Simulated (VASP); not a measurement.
# GW-BSE spectrum of WO3

What does the electron-hole attraction do to the spectrum of WO3? The cell has space group P6/mmm. The start is a cell from a database of measured crystal structures.

Program: VASP 6.6.1. Level of theory: LDA, no spin polarisation; plane waves and PAW (W_sv_GW, O_GW), in the first sound run; inputs show where later runs differ. Results are calculated unless marked as measured.

### 1. The structure

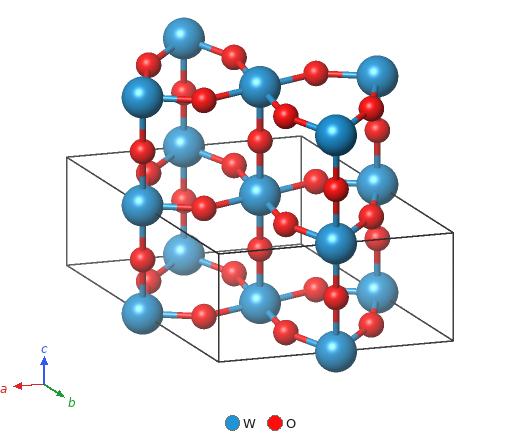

Start, viewed from a free direction; tungsten blue, oxygen red. 1×1×2 cells are drawn. Some periodic images of atoms are drawn too.

### 2. Ground state

The orbitals come from a self-consistent LDA run with a tight EDIFF and a narrow smearing. KPOINTS_OPT adds the bands along a path, which shows whether the mesh holds the band edges.

Input file INCAR:

```
SYSTEM = WO3
PREC = Accurate
ENCUT = 440
EDIFF = 1E-08
NELM = 100
ISMEAR = 0
SIGMA = 0.01
LREAL = .FALSE.
ALGO = Normal
GGA = CA
NBANDS = 60
LASPH = .TRUE.
LORBIT = 11
LWAVE = .TRUE.
LCHARG = .FALSE.
KPAR = 4
```

Input file POSCAR:

```
WO3
1.0
    7.2980000000      0.0000000000      0.0000000000
   -3.6490000000      6.3202533968      0.0000000000
    0.0000000000      0.0000000000      3.8990000000
W O
3 9
Direct
    0.5000000000      0.0000000000      0.0000000000
    0.5000000000      0.5000000000      0.0000000000
    0.0000000000      0.5000000000      0.0000000000
    0.5000000000      0.0000000000      0.5000000000
    0.5000000000      0.5000000000      0.5000000000
    0.0000000000      0.5000000000      0.5000000000
    0.2120000000      0.4240000000      0.0000000000
    0.7880000000      0.2120000000      0.0000000000
    0.5760000000      0.7880000000      0.0000000000
    0.7880000000      0.5760000000      0.0000000000
    0.2120000000      0.7880000000      0.0000000000
    0.4240000000      0.2120000000      0.0000000000
```

Input file KPOINTS:

```
Automatic mesh
0
Gamma
3 3 6
0 0 0
```

Input file KPOINTS_OPT:

```
Line mode
8
Line-mode
Reciprocal
  0.00000000   0.00000000   0.00000000 GAMMA
  0.50000000   0.00000000   0.00000000 M

  0.50000000   0.00000000   0.00000000 M
  0.33333333   0.33333333   0.00000000 K

  0.33333333   0.33333333   0.00000000 K
  0.00000000   0.00000000   0.00000000 GAMMA

  0.00000000   0.00000000   0.00000000 GAMMA
  0.00000000   0.00000000   0.50000000 A

  0.00000000   0.00000000   0.50000000 A
  0.50000000   0.00000000   0.50000000 L

  0.50000000   0.00000000   0.50000000 L
  0.33333333   0.33333333   0.50000000 H

  0.33333333   0.33333333   0.50000000 H
  0.00000000   0.00000000   0.50000000 A

  0.50000000   0.00000000   0.50000000 L
  0.50000000   0.00000000   0.00000000 M

  0.33333333   0.33333333   0.00000000 K
  0.33333333   0.33333333   0.50000000 H
```

Potentials, in the order of the species: W_sv_GW and O_GW (LDA family, release 64).

Launch:

```sh
$ mpirun -np 8 vasp_std
```

What it wrote:

```text
[banner, memory and clock lines left out]
running    8 mpi-ranks, on    1 nodes
 distrk:  each k-point on    2 cores,    4 groups
 distr:  one band on    1 cores,    2 groups

 POSCAR found type information on POSCAR W O
 POSCAR found :  2 types and      12 ions
|                                                                             |
|           W    W    AA    RRRRR   N    N  II  N    N   GGGG   !!!           |
|           W    W   A  A   R    R  NN   N  II  NN   N  G    G  !!!           |
|           W    W  A    A  R    R  N N  N  II  N N  N  G       !!!           |
|           W WW W  AAAAAA  RRRRR   N  N N  II  N  N N  G  GGG   !            |
|           WW  WW  A    A  R   R   N   NN  II  N   NN  G    G                |
|           W    W  A    A  R    R  N    N  II  N    N   GGGG   !!!           |
|                                                                             |
|     For optimal performance we recommend to set                             |
|       NCORE = 2 up to number-of-cores-per-socket                            |
|     NCORE specifies how many cores store one orbital (NPAR=cpu/NCORE).      |
|     This setting can greatly improve the performance of VASP for DFT.       |
|     The default, NCORE=1 might be grossly inefficient on modern             |
|     multi-core architectures or massively parallel machines. Do your        |
|     Unfortunately you need to use the default for GW and RPA                |
|     calculations (for HF NCORE is supported but not extensively tested      |
|     yet).                                                                   |
|                                                                             |

 LDA part: xc-table for (Slater(with rela. corr.)+CA(PZ))
 , standard interpolation
 POSCAR, INCAR and KPOINTS ok, starting setup
 FFT: planning ... GRIDC
 FFT: planning ... GRID_SOFT
 FFT: planning ... GRID
 WAVECAR not read
 entering main loop
       N       E                     dE             d eps       ncg     rms          rms(c)
DAV:   1     0.115540328356E+04    0.11554E+04   -0.51377E+04  1520   0.140E+03
DAV:   2    -0.590879294385E+02   -0.12145E+04   -0.11633E+04  2224   0.636E+02
DAV:   3    -0.156919125311E+03   -0.97831E+02   -0.96858E+02  1816   0.169E+02
DAV:   4    -0.160842037757E+03   -0.39229E+01   -0.39153E+01  2168   0.342E+01
DAV:   5    -0.160900707971E+03   -0.58670E-01   -0.58646E-01  1844   0.366E+00    0.123E+02
DAV:   6    -0.127402704700E+03    0.33498E+02   -0.15591E+02  2144   0.721E+01    0.176E+02
DAV:   7    -0.129175122223E+03   -0.17724E+01   -0.79019E+00  1912   0.139E+01    0.148E+02
DAV:   8    -0.128155066671E+03    0.10201E+01   -0.23740E+01  2084   0.302E+01    0.164E+02
DAV:   9    -0.126376303102E+03    0.17788E+01   -0.25183E+00  2040   0.105E+01    0.310E+02
DAV:  10    -0.126149460212E+03    0.22684E+00   -0.53345E-01  1836   0.405E+00    0.157E+02
DAV:  11    -0.126611791212E+03   -0.46233E+00   -0.61599E+00  1684   0.118E+01    0.214E+02
DAV:  12    -0.125499276462E+03    0.11125E+01   -0.28074E+00  1928   0.115E+01    0.358E+00
DAV:  13    -0.125517321498E+03   -0.18045E-01   -0.27982E-01  1872   0.260E+00    0.326E+01
DAV:  14    -0.125510170345E+03    0.71512E-02   -0.16344E-02  1904   0.857E-01    0.671E+00
DAV:  15    -0.125509629146E+03    0.54120E-03   -0.43106E-03  2096   0.376E-01    0.320E+00
DAV:  16    -0.125509665032E+03   -0.35886E-04   -0.14820E-04  2040   0.827E-02    0.275E+00
DAV:  17    -0.125509616672E+03    0.48360E-04   -0.93785E-05  1960   0.607E-02    0.658E-01
DAV:  18    -0.125509613920E+03    0.27520E-05   -0.50557E-05  2072   0.382E-02    0.165E-01
DAV:  19    -0.125509616073E+03   -0.21526E-05   -0.15607E-06  1952   0.766E-03    0.193E-01
DAV:  20    -0.125509617385E+03   -0.13123E-05   -0.83682E-07  1580   0.499E-03    0.636E-03
DAV:  21    -0.125509617817E+03   -0.43163E-06   -0.51492E-07  1920   0.325E-03    0.114E-02
DAV:  22    -0.125509617873E+03   -0.56611E-07   -0.33059E-08  1416   0.110E-03    0.279E-03
DAV:  23    -0.125509617881E+03   -0.72778E-08   -0.19967E-08  1280   0.724E-04
   1 F= -.12550962E+03 E0= -.12550962E+03  d E =-.208878E-49
 Start KPOINTS_OPT (optional k-point list driver)
k-point batch [1-12\72]
       N       E                     dE             ncg
DAV:   1    -0.303592340172E+04   -0.12461E+05     1520
DAV:   2    -0.171534579100E+05   -0.14118E+05     2216
DAV:   3    -0.182952517210E+05   -0.11418E+04     1896
DAV:   4    -0.183476525338E+05   -0.52401E+02     2232
DAV:   5    -0.183488922479E+05   -0.12397E+01     1976
DAV:   6    -0.183489492367E+05   -0.56989E-01     2336
DAV:   7    -0.183489507652E+05   -0.15284E-02     2016
DAV:   8    -0.183489508668E+05   -0.10167E-03     2280
DAV:   9    -0.183489508738E+05   -0.69995E-05     1888
DAV:  10    -0.183489508744E+05   -0.52562E-06     1648
DAV:  11    -0.183489508744E+05   -0.34659E-07     1336
DAV:  12    -0.183489508744E+05   -0.43074E-08     1160
[...]
k-point batch [61-72\72]
       N       E                     dE             ncg
DAV:   1    -0.325671367247E+04   -0.23964E+05     1552
DAV:   2    -0.173120300600E+05   -0.14055E+05     2200
DAV:   3    -0.184636625160E+05   -0.11516E+04     1960
DAV:   4    -0.185041104983E+05   -0.40448E+02     2152
DAV:   5    -0.185053449806E+05   -0.12345E+01     1992
DAV:   6    -0.185053864400E+05   -0.41459E-01     2240
DAV:   7    -0.185053873795E+05   -0.93946E-03     1976
DAV:   8    -0.185053874300E+05   -0.50529E-04     2232
DAV:   9    -0.185053874323E+05   -0.22613E-05     1856
DAV:  10    -0.185053874324E+05   -0.14615E-06     1544
DAV:  11    -0.185053874324E+05   -0.10426E-07     1200
DAV:  12    -0.185053874324E+05   -0.10114E-08     1096
 writing wavefunctions
```

Elapsed: 1.9 min, on 8 MPI ranks of AMD EPYC 7R43, shared host; peak memory 1.9 GiB; 15 min of CPU time.

Lines that name or quote the potential files are left out of all logs, and their timing lines are given in words.

OUTCAR, selected parts (step 2):

```text
ion  position               nearest neighbor table
   1  0.500  0.000  0.000-   8 1.89  11 1.89   9 1.89  12 1.89   4 1.95   4 1.95
   2  0.500  0.500  0.000-   9 1.89  12 1.89  10 1.89   7 1.89   5 1.95   5 1.95
   3  0.000  0.500  0.000-   8 1.89  11 1.89  10 1.89   7 1.89   6 1.95   6 1.95
   4  0.500  0.000  0.500-   1 1.95   1 1.95
   5  0.500  0.500  0.500-   2 1.95   2 1.95
   6  0.000  0.500  0.500-   3 1.95   3 1.95
   7  0.212  0.424  0.000-   2 1.89   3 1.89
   8  0.788  0.212  0.000-   3 1.89   1 1.89
   9  0.576  0.788  0.000-   2 1.89   1 1.89
  10  0.788  0.576  0.000-   2 1.89   3 1.89
  11  0.212  0.788  0.000-   3 1.89   1 1.89
  12  0.424  0.212  0.000-   2 1.89   1 1.89

  LATTYP: Found a hexagonal cell.
 ALAT       =     7.2980000000
 C/A-ratio  =     0.5342559605

 Subroutine GETGRP returns: Found 24 space group operations
 (whereof 24 operations were pure point group operations)

The static configuration has the point symmetry D_6h.

 Found     12 irreducible k-points:

   k-points           NKPTS =     12   k-points in BZ     NKDIM =     12   number of bands    NBANDS=     60

   dimension x,y,z NGX =    50 NGY =   50 NGZ =   28
   dimension x,y,z NGXF=   100 NGYF=  100 NGZF=   56

   ENCUT  =  440.0 eV  32.34 Ry    5.69 a.u.  12.48 12.48  6.67*2*pi/ulx,y,z

   NELECT =      96.0000    total number of electrons

 k-points in reciprocal lattice and weights: Automatic mesh
   0.00000000  0.00000000  0.00000000       0.019
   0.33333333  0.00000000  0.00000000       0.111
   0.33333333  0.33333333  0.00000000       0.037
   0.00000000  0.00000000  0.16666667       0.037
   0.33333333  0.00000000  0.16666667       0.222
   0.33333333  0.33333333  0.16666667       0.074
   0.00000000  0.00000000  0.33333333       0.037
   0.33333333  0.00000000  0.33333333       0.222
   0.33333333  0.33333333  0.33333333       0.074
   0.00000000  0.00000000  0.50000000       0.019
   0.33333333  0.00000000  0.50000000       0.111
   0.33333333  0.33333333  0.50000000       0.037

 average (electrostatic) potential at core
       1 -95.8487       2 -95.8487       3 -95.8487       4 -74.1552       5 -74.1552
       6 -74.1552       7 -74.5584       8 -74.5584       9 -74.5584      10 -74.5584
      11 -74.5584      12 -74.5584

 E-fermi :   0.9633

 k-point     1 :       0.0000    0.0000    0.0000
  band No.  band energies     occupation
    ...
     44      -0.3912      2.00000
     45      -0.2298      2.00000
     46      -0.0768      2.00000
     47      -0.0332      2.00000
     48      -0.0332      2.00000
     49       1.3586      0.00000
     50       1.4769      0.00000
     51       1.4769      0.00000
     52       3.2434      0.00000
     53       3.2434      0.00000
    ...

 k-point     2 :       0.3333    0.0000    0.0000
  band No.  band energies     occupation
    ...
     44      -0.4167      2.00000
     45      -0.3141      2.00000
     46      -0.0996      2.00000
     47      -0.0927      2.00000
     48      -0.0369      2.00000
     49       1.4359      0.00000
     50       2.5899      0.00000
     51       2.6248      0.00000
     52       3.4588      0.00000
     53       3.9404      0.00000
    ...

 k-point     3 :       0.3333    0.3333    0.0000
  band No.  band energies     occupation
    ...
     44      -0.4602      2.00000
     45      -0.4602      2.00000
     46      -0.2259      2.00000
     47      -0.2259      2.00000
     48       0.1871      2.00000
     49       2.5397      0.00000
     50       2.5397      0.00000
     51       2.7430      0.00000
     52       3.2617      0.00000
     53       4.1805      0.00000
    ...

  Total       -2.1522010     -2.1522010    -22.2405128      0.0000000     -0.0000000      0.0000000
  in kB      -19.1735187    -19.1735187   -198.1361837      0.0000000     -0.0000000      0.0000000
  external PRESSURE =     -78.8277403 kB  Pullay stress =       0.0000000 kB

  energy-cutoff  :      440.00
  volume of cell :      179.84
      direct lattice vectors                 reciprocal lattice vectors
     7.298000000  0.000000000  0.000000000     0.137023842  0.079110752  0.000000000
    -3.649000000  6.320253397  0.000000000     0.000000000  0.158221504  0.000000000
     0.000000000  0.000000000  3.899000000     0.000000000  0.000000000  0.256476019

 POSITION                                       TOTAL-FORCE (eV/Angst)
 -----------------------------------------------------------------------------------
      3.64900      0.00000      0.00000         0.000000      0.000000      0.000000
      1.82450      3.16013      0.00000         0.000000      0.000000      0.000000
     -1.82450      3.16013      0.00000         0.000000      0.000000      0.000000
      3.64900      0.00000      1.94950         0.000000      0.000000      0.000000
      1.82450      3.16013      1.94950         0.000000      0.000000      0.000000
     -1.82450      3.16013      1.94950         0.000000      0.000000      0.000000
      0.00000      2.67979      0.00000         0.000000      0.308215     -0.000000
      4.97724      1.33989      0.00000        -0.266922      0.154108      0.000000
      1.32824      4.98036      0.00000        -0.266922     -0.154108     -0.000000
      3.64900      3.64047      0.00000         0.000000     -0.308215      0.000000
     -1.32824      4.98036      0.00000         0.266922     -0.154108      0.000000
      2.32076      1.33989      0.00000         0.266922      0.154108      0.000000
 -----------------------------------------------------------------------------------
    total drift:                               -0.000000      0.000000      0.000000

  FREE ENERGIE OF THE ION-ELECTRON SYSTEM (eV)
  ---------------------------------------------------
  free  energy   TOTEN  =      -125.5096178806 eV

  energy  without entropy=     -125.5096178806  energy(sigma->0) =     -125.50961788

 total charge
# of ion       s       p       d       f       tot
--------------------------------------------------
    1        3.201   6.103   2.650   0.271  12.224
    2        3.201   6.103   2.650   0.271  12.224
    3        3.201   6.103   2.650   0.271  12.224
    4        1.538   3.423   0.000   0.000   4.961
    5        1.538   3.423   0.000   0.000   4.961
    6        1.538   3.423   0.000   0.000   4.961
    7        1.548   3.464   0.000   0.000   5.012
    8        1.548   3.464   0.000   0.000   5.012
    9        1.548   3.464   0.000   0.000   5.012
   10        1.548   3.464   0.000   0.000   5.012
   11        1.548   3.464   0.000   0.000   5.012
   12        1.548   3.464   0.000   0.000   5.012
--------------------------------------------------
tot         23.506  49.359   7.949   0.813  81.627

[... 3 further parts left out ...]
```

Numbers from this step:

```
free energy (TOTEN)               : -125.5096 eV
Fermi energy                      : 0.9633 eV
pressure                          : -7.883 GPa
least gap on mesh and path        : 0.4982 eV
least direct gap on mesh and path : 1.392 eV
```

The highest empty bands on the path are converged less tightly, to about 0.1 eV. Electronic bands along the path, in eV, zero at the valence-band top; v1 is the highest filled band, c1 the lowest empty one:

```csv
point,v4,v3,v2,v1,c1,c2,c3,c4
Γ,-1.09,-0.94,-0.89,-0.89,0.50,0.62,0.62,2.38
M,-1.18,-0.91,-0.87,-0.82,0.58,2.51,2.58,2.59
K,-1.32,-1.09,-1.09,-0.67,1.68,1.68,1.88,2.40
Γ,-1.09,-0.94,-0.89,-0.89,0.50,0.62,0.62,2.38
A,-1.29,-0.08,0.00,0.00,2.41,2.41,3.73,3.78
L,-0.59,-0.54,-0.44,-0.03,2.63,3.51,3.76,4.14
H,-0.84,-0.31,-0.22,-0.22,2.46,3.96,3.96,3.99
A,-1.29,-0.08,0.00,0.00,2.41,2.41,3.73,3.78
jump to L,-0.59,-0.54,-0.44,-0.03,2.63,3.51,3.76,4.14
M,-1.18,-0.91,-0.87,-0.82,0.58,2.51,2.58,2.59
jump to K,-1.32,-1.09,-1.09,-0.67,1.68,1.68,1.88,2.40
H,-0.84,-0.31,-0.22,-0.22,2.46,3.96,3.96,3.99
```

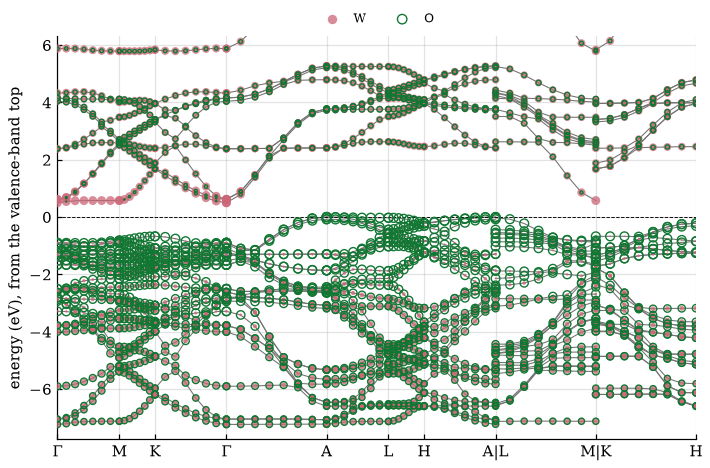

Electronic bands along the path; dots are coloured as in the legend, and their area grows with the weight.

The cell has a gap of 0.498 eV on mesh and path and a pressure of -7.9 GPa, which holds the misfit of the given cell and coordinates with this functional, and any error of cutoff, mesh and data sets. Spin-orbit coupling is left out, which can shift or reorder these edges. Forces of up to 0.31 eV/Å remain in these settings.

[end of part 1 of 3]

[Lines on the potential files, build, host, timing and source positions are cut from VASP's logs without a mark.]

[Logs are printed without paths, hosts, clocks, repeated set-up lines and the standing remarks that a program may print on its own settings, such as how far it seeks lower states.]

[Hosts, paths, dates, database ids (printed as entryN), source tags and the programs' standing remarks are cut or masked in the printed files.]

[Pressures printed for these runs are not shown converged in the cutoff: they can be off by several GPa and have the wrong sign.]

[In band tables of VASP the shares of atoms and orbitals are scaled to a sum of 1 inside the atoms' spheres.]
